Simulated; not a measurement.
LuNiC₂: geometry relaxation (part 1 of 2)

- system: LuNiC₂ (Amm2, 4 atoms in the cell)
- method: DFT r2SCAN, scalar-relativistic, plane waves, PAW, no spin polarisation

The structure derives from a Materials Project entry.

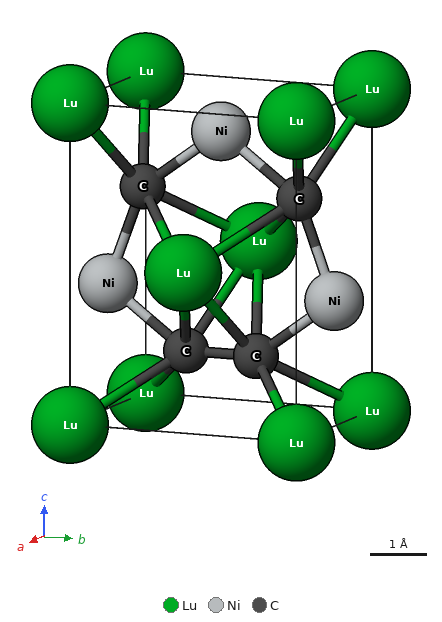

*The starting structure (ball-and-stick view of the cell 2 times as large as that of the calculation, set on its symmetry axes, seen slightly off an axis).*

### Input
```yaml
crystal:
  lattice:
    - [3.44770319, 0.0, 0.0]
    - [0.0, 2.22836484, 2.95699915]
    - [0.0, -2.22836484, 2.95699915]
  atoms:
    - { symbol: Lu, position: [0.0, 0.99823287, 0.99823287] }
    - { symbol: Ni, position: [0.5, 0.38890523, 0.38890523] }
    - { symbol: C, position: [0.5, 0.85307206, 0.54479085] }
    - { symbol: C, position: [0.5, 0.54479085, 0.85307206] }
basis:
  ecutwfc: 500
kpoints:
  mp_grid: { grid: [12, 12, 12] }
hamiltonian:
  xc: r2scan
scf:
  occupations: { method: gaussian, width: 0.1 }
output:
  forces: true
  stress: true
  eigenvalues: true
  write_density: true
  write_potential: true
  elf: true
  volumetric_format: npy
relax:
  adjacent_minimum: "off"
  f_tol: 0.005
  max_steps: 80
  cell: { stress_tol: 0.05 }
```

Launch command:
```bash
dft run input.yaml --threads 2 --pin off --max-ram 5120MiB --backend cpu --events-out ev --progress --plain --runs-dir out
```

### Output
```
Engine: dft, x86_64-unknown-linux-gnu
Pseudopotentials: kind: paw
Pseudopotential: Lu, paw, valence charge 25, recommended cutoff 500 eV (meta_gga), Lu.paw
Pseudopotential: Ni, paw, valence charge 18, recommended cutoff 500 eV (meta_gga), Ni.paw
Pseudopotential: C, paw, valence charge 4, recommended cutoff 500 eV (meta_gga), C.paw
Functional definition: r2SCAN
  parameter k0 = 0.174
  parameter k1 = 0.065
  parameter a1 = 4.9479
  exchange = r2scan_x(k0 = k0, k1 = k1, a1 = a1)
  correlation = r2scan_c
Crystal: 4 atoms, lattice volume = 45.436 Å³
Basis set: ecut = 500 eV, 1147 PW (Γ), exchange–correlation on 108×120×120 points (64 copies of the dense FFT grid, shifted against one another)
Bands: 31, of which v1, the nominal top of the filled ones, is band 26 counted from 1 (25 counted from 0)
Symmetry: 4 space group operations
Space group: Amm2 (ITA 38), of the structure as read, at distance tolerance 3.6e-5 Å
k-points: 301 of 1728 (time reversal used)
Non-local potential: Lu, projectors of the file, l = 0: 3, l = 1: 2, l = 2: 2, l = 3: 3
Non-local potential: Ni, projectors of the file, l = 0: 3, l = 1: 2, l = 2: 3, l = 3: 1
Non-local potential: C, projectors of the file, l = 0: 2, l = 1: 2, l = 2: 1
PAW form: soft (Blöchl's): semilocal exchange-correlation on the pseudo side does not see the compensation charge
PAW frozen core: Lu, regenerated for the run's functional (the file was generated under x = pbe(κ = 0.804, μ = 0.2195149727645171), c = pbe(β = 0.06672455060314922))
PAW frozen core: Ni, regenerated for the run's functional (the file was generated under x = pbe(κ = 0.804, μ = 0.2195149727645171), c = pbe(β = 0.06672455060314922))
PAW frozen core: C, regenerated for the run's functional (the file was generated under x = pbe(κ = 0.804, μ = 0.2195149727645171), c = pbe(β = 0.06672455060314922))
PAW one-centre angular grid: Lu, 974 points (default); XC on 160 Gauss nodes
PAW one-centre angular grid: Ni, 590 points (default); XC on 160 Gauss nodes
PAW one-centre angular grid: C, 302 points (default); XC on 239 of its mesh's 2573 points in the sphere
Initial density: superposition of atomic densities (neutral atoms: chi_scale 0, normalization atom), corrected by the library's trained network
Initial wavefunctions: pseudopotential atomic-orbital guess
Functional: x = r2scan, c = r2scan; τ floored in thin density (d = 2e-4 eV/Å³)
SCF iter   1: F=—  HF=-21093.959181 eV  |F-HF|=—  |Δ(HF+E_count)|=         —  Δρ=3.29e-2  dr2=3.72e-1  dr2_τ=3.25e-1  ethr=1.77e-3  ⟨swp⟩=5.2  Hψ=45458  notcnv=0
preconditioner: auto → Kerker (q_TF=auto, 2.781 Å⁻¹)  [metal: Δε(μ)=0.035 eV  Ē_g=12.794 eV  σ=0.100 eV  W_gap=0.19  n_scr=16 (ndim 8)  ℏωp=35.3 eV  f_vac=0.000  D(μ)=0.83/eV (n_scr^D=4)]
SCF iter   2: F=—  HF=-21094.062163 eV  |F-HF|=—  |Δ(HF+E_count)|=   1.03e-1  Δρ=3.27e-2  dr2=2.70e-1  dr2_τ=9.02e-3  ethr=7.30e-4  ⟨swp⟩=3.8  Hψ=26542  notcnv=0  defer=350
SCF iter   3: F=—  HF=-21094.011176 eV  |F-HF|=—  |Δ(HF+E_count)|=   5.10e-2  Δρ=1.08e-2  dr2=4.36e-2  dr2_τ=4.45e-4  ethr=5.30e-4  ⟨swp⟩=3.1  Hψ=18495  notcnv=0  defer=350
SCF iter   4: F=—  HF=-21094.008650 eV  |F-HF|=—  |Δ(HF+E_count)|=   2.53e-3  Δρ=3.94e-3  dr2=4.24e-3  dr2_τ=2.57e-4  ethr=8.54e-5  ⟨swp⟩=2.0  Hψ=17012  notcnv=0  defer=350
SCF iter   5: F=—  HF=-21094.007637 eV  |F-HF|=—  |Δ(HF+E_count)|=   1.01e-3  Δρ=3.20e-3  dr2=2.72e-3  dr2_τ=5.39e-5  ethr=8.32e-6  ⟨swp⟩=2.0  Hψ=16404  notcnv=0  defer=349
SCF iter   6: F=—  HF=-21094.007929 eV  |F-HF|=—  |Δ(HF+E_count)|=   2.92e-4  Δρ=7.80e-4  dr2=3.62e-4  dr2_τ=2.37e-5  ethr=5.34e-6  ⟨swp⟩=2.3  Hψ=16074  notcnv=0  defer=349
SCF iter   7: F=—  HF=-21094.007923 eV  |F-HF|=—  |Δ(HF+E_count)|=   5.03e-6  Δρ=7.76e-4  dr2=2.08e-4  dr2_τ=2.40e-6  ethr=7.09e-7  ⟨swp⟩=2.1  Hψ=15561  notcnv=0  defer=349
SCF iter   8: F=—  HF=-21094.007913 eV  |F-HF|=—  |Δ(HF+E_count)|=   1.06e-5  Δρ=2.47e-4  dr2=2.19e-5  dr2_τ=1.32e-7  ethr=4.08e-7  ⟨swp⟩=2.4  Hψ=15274  notcnv=0  defer=349
SCF iter   9: F=—  HF=-21094.007911 eV  |F-HF|=—  |Δ(HF+E_count)|=   2.36e-6  Δρ=1.13e-4  dr2=4.54e-6  dr2_τ=6.34e-8  ethr=4.30e-8  ⟨swp⟩=2.3  Hψ=15611  notcnv=0  defer=349
SCF iter  10: F=—  HF=-21094.007910 eV  |F-HF|=—  |Δ(HF+E_count)|=   2.82e-7  Δρ=1.37e-5  dr2=1.03e-7  dr2_τ=5.80e-9  ethr=8.90e-9  ⟨swp⟩=2.0  Hψ=13364  notcnv=0  defer=349
SCF iter  11: F=-21094.007910 eV  HF=-21094.007910 eV  |F-HF|=2.71e-8  |Δ(HF+E_count)|=   1.72e-8  Δρ=6.47e-6  dr2=2.52e-8  dr2_τ=4.69e-10  ethr=1.96e-10  ⟨swp⟩=17.5  Hψ=105447  notcnv=0
SCF 1 converged in 11 iterations: F = -21094.007910 eV  dr2 = 2.52e-8
  greatest PAW one-centre occupation: 1.001 electrons in one spin orbital (limit 2), on the Ni atom at site 1 (counted from 0), in its partial waves of l = 1
relax step   1: F+E_penalty+E_count = -21094.00791025 eV  Δ(F+E_penalty+E_count) = +0.000e0 eV  max|allowed force component| = 8.686e-2 eV/Å  Δτ_max = 0.0000 Å  P = +0.663 GPa  Ω = 45.436 Å³  (11 SCF iters, dr2 threshold 1.00e-7 eV, accepted)
Crystal: 4 atoms, lattice volume = 45.818 Å³
Basis set: ecut = 500 eV, 1171 PW (Γ), exchange–correlation on 108×120×120 points (64 copies of the dense FFT grid, shifted against one another)
Initial density: handed on by an earlier stage of this run
Initial wavefunctions: those handed on with the density
iter 1 solved again at ethr=7.44e-6 eV; its pass at ethr=3.10e-3 eV (dr2=3.80e-3 eV) is discarded
SCF iter   1: F=—  HF=-21094.004132 eV  |F-HF|=—  |Δ(HF+E_count)|=         —  Δρ=3.01e-3  dr2=2.98e-3  dr2_τ=3.02e-3  ethr=7.44e-6  ⟨swp⟩=3.1  Hψ=57699  notcnv=0
preconditioner: auto → Kerker (q_TF=auto, 2.777 Å⁻¹)  [metal: Δε(μ)=0.038 eV  Ē_g=12.556 eV  σ=0.100 eV  W_gap=0.21  n_scr=16 (ndim 8)  ℏωp=35.1 eV  f_vac=0.000  D(μ)=0.87/eV (n_scr^D=6)]
SCF iter   2: F=—  HF=-21094.008568 eV  |F-HF|=—  |Δ(HF+E_count)|=   4.44e-3  Δρ=4.42e-3  dr2=5.49e-3  dr2_τ=3.39e-5  ethr=5.84e-6  ⟨swp⟩=2.0  Hψ=17573  notcnv=0
SCF iter   3: F=—  HF=-21094.007995 eV  |F-HF|=—  |Δ(HF+E_count)|=   5.73e-4  Δρ=1.75e-3  dr2=8.05e-4  dr2_τ=8.62e-6  ethr=5.84e-6  ⟨swp⟩=2.0  Hψ=11254  notcnv=0
SCF iter   4: F=—  HF=-21094.007945 eV  |F-HF|=—  |Δ(HF+E_count)|=   5.03e-5  Δρ=3.70e-4  dr2=4.45e-5  dr2_τ=7.94e-6  ethr=1.58e-6  ⟨swp⟩=2.0  Hψ=16799  notcnv=0
SCF iter   5: F=—  HF=-21094.007920 eV  |F-HF|=—  |Δ(HF+E_count)|=   2.47e-5  Δρ=2.16e-4  dr2=1.94e-5  dr2_τ=1.16e-6  ethr=8.73e-8  ⟨swp⟩=3.0  Hψ=18742  notcnv=0
SCF iter   6: F=—  HF=-21094.007917 eV  |F-HF|=—  |Δ(HF+E_count)|=   3.62e-6  Δρ=1.11e-4  dr2=7.62e-6  dr2_τ=1.29e-7  ethr=3.81e-8  ⟨swp⟩=2.5  Hψ=19071  notcnv=0
SCF iter   7: F=—  HF=-21094.007916 eV  |F-HF|=—  |Δ(HF+E_count)|=   5.57e-7  Δρ=1.06e-4  dr2=3.43e-6  dr2_τ=1.95e-8  ethr=1.49e-8  ⟨swp⟩=2.0  Hψ=15870  notcnv=0
SCF iter   8: F=-21094.007916 eV  HF=-21094.007916 eV  |F-HF|=1.85e-7  |Δ(HF+E_count)|=   3.01e-8  Δρ=3.17e-5  dr2=2.90e-7  dr2_τ=8.69e-9  ethr=7.84e-10  ⟨swp⟩=12.2  Hψ=102269  notcnv=0
SCF 2 converged in 8 iterations: F = -21094.007916 eV  dr2 = 2.90e-7
  Residual-converged pass: ⟨swp⟩=1.0  Hψ=10542  notcnv=0  max |occ|·‖R‖ = 7.1e-9 eV (tolerance 1.0e-8 eV)  dr2=2.90e-7  dr2_τ=8.69e-9  dr2_onsite=6.99e-8  max |Δocc| = 2.6e-11
relax step   2: F+E_penalty+E_count = -21094.00791603 eV  Δ(F+E_penalty+E_count) = -5.779e-6 eV  max|allowed force component| = 4.985e-2 eV/Å  Δτ_max = 0.0011 Å  P = -0.432 GPa  Ω = 45.818 Å³  energy of the carried Pulay correction = -2.592e-4 eV  (8 SCF iters, dr2 threshold 4.00e-7 eV, accepted)
Crystal: 4 atoms, lattice volume = 45.666 Å³
iter 1 solved again at ethr=9.42e-7 eV; its pass at ethr=3.10e-3 eV (dr2=4.80e-4 eV) is discarded
SCF iter   1: F=—  HF=-21094.007779 eV  |F-HF|=—  |Δ(HF+E_count)|=         —  Δρ=1.06e-3  dr2=3.58e-4  dr2_τ=6.49e-4  ethr=9.42e-7  ⟨swp⟩=3.0  Hψ=59698  notcnv=0
preconditioner: auto → Kerker (q_TF=auto, 2.779 Å⁻¹)  [metal: Δε(μ)=0.027 eV  Ē_g=12.564 eV  σ=0.100 eV  W_gap=0.15  n_scr=16 (ndim 8)  ℏωp=35.2 eV  f_vac=0.000  D(μ)=0.85/eV (n_scr^D=6)]
SCF iter   2: F=—  HF=-21094.008661 eV  |F-HF|=—  |Δ(HF+E_count)|=   8.82e-4  Δρ=1.55e-3  dr2=6.68e-4  dr2_τ=4.28e-6  ethr=7.02e-7  ⟨swp⟩=2.0  Hψ=17016  notcnv=0
SCF iter   3: F=—  HF=-21094.008593 eV  |F-HF|=—  |Δ(HF+E_count)|=   6.83e-5  Δρ=6.37e-4  dr2=1.03e-4  dr2_τ=1.43e-6  ethr=7.02e-7  ⟨swp⟩=2.0  Hψ=10659  notcnv=0
SCF iter   4: F=—  HF=-21094.008587 eV  |F-HF|=—  |Δ(HF+E_count)|=   6.06e-6  Δρ=1.54e-4  dr2=6.31e-6  dr2_τ=1.00e-6  ethr=2.02e-7  ⟨swp⟩=2.0  Hψ=16983  notcnv=0
SCF iter   5: F=—  HF=-21094.008585 eV  |F-HF|=—  |Δ(HF+E_count)|=   1.98e-6  Δρ=9.88e-5  dr2=2.71e-6  dr2_τ=1.91e-7  ethr=1.24e-8  ⟨swp⟩=3.0  Hψ=19264  notcnv=0
SCF iter   6: F=—  HF=-21094.008584 eV  |F-HF|=—  |Δ(HF+E_count)|=   4.86e-7  Δρ=5.12e-5  dr2=1.06e-6  dr2_τ=3.23e-8  ethr=5.32e-9  ⟨swp⟩=2.3  Hψ=18707  notcnv=0
SCF iter   7: F=-21094.008584 eV  HF=-21094.008584 eV  |F-HF|=2.15e-7  |Δ(HF+E_count)|=   5.40e-8  Δρ=3.00e-5  dr2=3.57e-7  dr2_τ=4.97e-9  ethr=7.84e-10  ⟨swp⟩=11.4  Hψ=98759  notcnv=0
SCF 3 converged in 7 iterations: F = -21094.008584 eV  dr2 = 3.57e-7
relax step   3: F+E_penalty+E_count = -21094.00858399 eV  Δ(F+E_penalty+E_count) = -6.680e-4 eV  max|allowed force component| = 2.995e-2 eV/Å  Δτ_max = 0.0007 Å  P = -0.043 GPa  Ω = 45.666 Å³  energy of the carried Pulay correction = -1.562e-4 eV  (7 SCF iters, dr2 threshold 4.00e-7 eV, accepted)
Crystal: 4 atoms, lattice volume = 45.643 Å³
iter 1 solved again at ethr=1.77e-6 eV; its pass at ethr=3.10e-3 eV (dr2=9.01e-4 eV) is discarded
SCF iter   1: F=—  HF=-21094.007225 eV  |F-HF|=—  |Δ(HF+E_count)|=         —  Δρ=1.62e-3  dr2=9.52e-4  dr2_τ=1.03e-3  ethr=1.77e-6  ⟨swp⟩=2.0  Hψ=49108  notcnv=0
preconditioner: auto → Kerker (q_TF=auto, 2.779 Å⁻¹)  [metal: Δε(μ)=0.037 eV  Ē_g=12.573 eV  σ=0.100 eV  W_gap=0.20  n_scr=16 (ndim 8)  ℏωp=35.2 eV  f_vac=0.000  D(μ)=0.85/eV (n_scr^D=6)]
SCF iter   2: F=—  HF=-21094.007296 eV  |F-HF|=—  |Δ(HF+E_count)|=   7.10e-5  Δρ=1.05e-3  dr2=3.74e-4  dr2_τ=4.30e-6  ethr=1.77e-6  ⟨swp⟩=2.0  Hψ=14237  notcnv=0
SCF iter   3: F=—  HF=-21094.007279 eV  |F-HF|=—  |Δ(HF+E_count)|=   1.74e-5  Δρ=1.35e-3  dr2=5.84e-4  dr2_τ=4.84e-6  ethr=7.33e-7  ⟨swp⟩=2.0  Hψ=16369  notcnv=0
SCF iter   4: F=—  HF=-21094.007198 eV  |F-HF|=—  |Δ(HF+E_count)|=   8.07e-5  Δρ=1.29e-4  dr2=7.09e-6  dr2_τ=1.34e-7  ethr=7.33e-7  ⟨swp⟩=2.0  Hψ=13438  notcnv=0
SCF iter   5: F=—  HF=-21094.007199 eV  |F-HF|=—  |Δ(HF+E_count)|=   5.61e-7  Δρ=6.51e-5  dr2=1.71e-6  dr2_τ=6.75e-8  ethr=1.39e-8  ⟨swp⟩=2.2  Hψ=16957  notcnv=0
SCF iter   6: F=—  HF=-21094.007199 eV  |F-HF|=—  |Δ(HF+E_count)|=   3.84e-7  Δρ=3.50e-5  dr2=4.76e-7  dr2_τ=3.79e-8  ethr=3.35e-9  ⟨swp⟩=3.0  Hψ=17711  notcnv=0
SCF iter   7: F=—  HF=-21094.007199 eV  |F-HF|=—  |Δ(HF+E_count)|=   3.52e-7  Δρ=1.67e-5  dr2=1.38e-7  dr2_τ=3.27e-9  ethr=9.33e-10  ⟨swp⟩=3.0  Hψ=20120  notcnv=0
SCF iter   8: F=—  HF=-21094.007199 eV  |F-HF|=—  |Δ(HF+E_count)|=   4.91e-8  Δρ=1.92e-5  dr2=1.30e-7  dr2_τ=6.45e-10  ethr=1.10e-10  ⟨swp⟩=13.0  Hψ=98431  notcnv=0
SCF iter   9: F=-21094.007199 eV  HF=-21094.007199 eV  |F-HF|=2.04e-10  |Δ(HF+E_count)|=   5.21e-9  Δρ=2.37e-6  dr2=1.88e-9  dr2_τ=5.87e-11  ethr=1.10e-10  ⟨swp⟩=9.0  Hψ=79501  notcnv=0
SCF 4 converged in 9 iterations: F = -21094.007199 eV  dr2 = 1.88e-9
relax step   4: F+E_penalty+E_count = -21094.00719889 eV  Δ(F+E_penalty+E_count) = +1.385e-3 eV  max|allowed force component| = 3.419e-1 eV/Å  Δτ_max = 0.0042 Å  P = +0.502 GPa  Ω = 45.643 Å³  energy of the carried Pulay correction = -1.409e-4 eV  (9 SCF iters, dr2 threshold 5.61e-8 eV, rejected (line search))
Crystal: 4 atoms, lattice volume = 45.658 Å³
iter 1 solved again at ethr=1.52e-6 eV; its pass at ethr=3.10e-3 eV (dr2=7.75e-4 eV) is discarded
SCF iter   1: F=—  HF=-21094.008778 eV  |F-HF|=—  |Δ(HF+E_count)|=         —  Δρ=1.52e-3  dr2=8.21e-4  dr2_τ=6.52e-4  ethr=1.52e-6  ⟨swp⟩=2.0  Hψ=47559  notcnv=0
preconditioner: auto → Kerker (q_TF=auto, 2.779 Å⁻¹)  [metal: Δε(μ)=0.027 eV  Ē_g=12.563 eV  σ=0.100 eV  W_gap=0.15  n_scr=16 (ndim 8)  ℏωp=35.2 eV  f_vac=0.000  D(μ)=0.85/eV (n_scr^D=6)]
SCF iter   2: F=—  HF=-21094.008717 eV  |F-HF|=—  |Δ(HF+E_count)|=   6.17e-5  Δρ=1.04e-3  dr2=3.63e-4  dr2_τ=3.69e-6  ethr=1.52e-6  ⟨swp⟩=2.0  Hψ=14238  notcnv=0
SCF iter   3: F=—  HF=-21094.008707 eV  |F-HF|=—  |Δ(HF+E_count)|=   9.82e-6  Δρ=1.35e-3  dr2=5.72e-4  dr2_τ=4.60e-6  ethr=7.12e-7  ⟨swp⟩=2.0  Hψ=16311  notcnv=0
SCF iter   4: F=—  HF=-21094.008627 eV  |F-HF|=—  |Δ(HF+E_count)|=   7.96e-5  Δρ=1.20e-4  dr2=6.39e-6  dr2_τ=9.08e-8  ethr=7.12e-7  ⟨swp⟩=2.0  Hψ=14439  notcnv=0
SCF iter   5: F=—  HF=-21094.008628 eV  |F-HF|=—  |Δ(HF+E_count)|=   6.33e-7  Δρ=6.29e-5  dr2=1.63e-6  dr2_τ=5.31e-8  ethr=1.25e-8  ⟨swp⟩=2.3  Hψ=16928  notcnv=0
SCF iter   6: F=—  HF=-21094.008628 eV  |F-HF|=—  |Δ(HF+E_count)|=   6.28e-7  Δρ=3.36e-5  dr2=4.94e-7  dr2_τ=2.64e-8  ethr=3.19e-9  ⟨swp⟩=3.4  Hψ=19729  notcnv=0
SCF iter   7: F=—  HF=-21094.008628 eV  |F-HF|=—  |Δ(HF+E_count)|=   1.79e-7  Δρ=1.61e-5  dr2=1.03e-7  dr2_τ=3.05e-9  ethr=9.68e-10  ⟨swp⟩=3.1  Hψ=18100  notcnv=0
SCF iter   8: F=—  HF=-21094.008628 eV  |F-HF|=—  |Δ(HF+E_count)|=   5.01e-8  Δρ=1.99e-5  dr2=1.34e-7  dr2_τ=6.07e-10  ethr=2.01e-10  ⟨swp⟩=2.1  Hψ=16368  notcnv=0
SCF iter   9: F=—  HF=-21094.008628 eV  |F-HF|=—  |Δ(HF+E_count)|=   9.34e-9  Δρ=2.56e-6  dr2=2.27e-9  dr2_τ=5.15e-11  ethr=2.01e-10  ⟨swp⟩=2.0  Hψ=11643  notcnv=0
SCF iter  10: F=—  HF=-21094.008628 eV  |F-HF|=—  |Δ(HF+E_count)|=  6.88e-10  Δρ=1.85e-6  dr2=1.12e-9  dr2_τ=1.18e-11  ethr=4.45e-12  ⟨swp⟩=2.3  Hψ=18654  notcnv=0
SCF iter  11: F=—  HF=-21094.008628 eV  |F-HF|=—  |Δ(HF+E_count)|=  6.55e-11  Δρ=6.17e-7  dr2=1.12e-10  dr2_τ=8.11e-13  ethr=2.20e-12  ⟨swp⟩=2.0  Hψ=12704  notcnv=0
SCF iter  12: F=-21094.008628 eV  HF=-21094.008628 eV  |F-HF|=7.28e-12  |Δ(HF+E_count)|=  3.64e-12  Δρ=9.30e-8  dr2=3.87e-12  dr2_τ=1.48e-13  ethr=1.00e-12  ⟨swp⟩=8.0  Hψ=62957  notcnv=0
SCF 5 converged in 12 iterations: F = -21094.008628 eV  dr2 = 3.87e-12
relax step   5: F+E_penalty+E_count = -21094.00862828 eV  Δ(F+E_penalty+E_count) = -4.429e-5 eV  max|allowed force component| = 3.669e-3 eV/Å  Δτ_max = 0.0009 Å  P = -0.007 GPa  Ω = 45.658 Å³  energy of the carried Pulay correction = -1.510e-4 eV  (12 SCF iters, accepted)
Initial wavefunctions: pseudopotential atomic-orbital guess (no wavefunctions were taken with the density)
iter 1 solved again at ethr=1.97e-8 eV; its pass at ethr=3.10e-3 eV (dr2=1.01e-5 eV) is discarded
```

The r2SCAN cell relaxation behind this (4 atoms in its input) took 4.8 min of wall time on 2 threads of Intel Xeon Platinum 8488C (Sapphire Rapids), with a peak memory of 0.91 GiB. The host was shared, and the program was a development build.
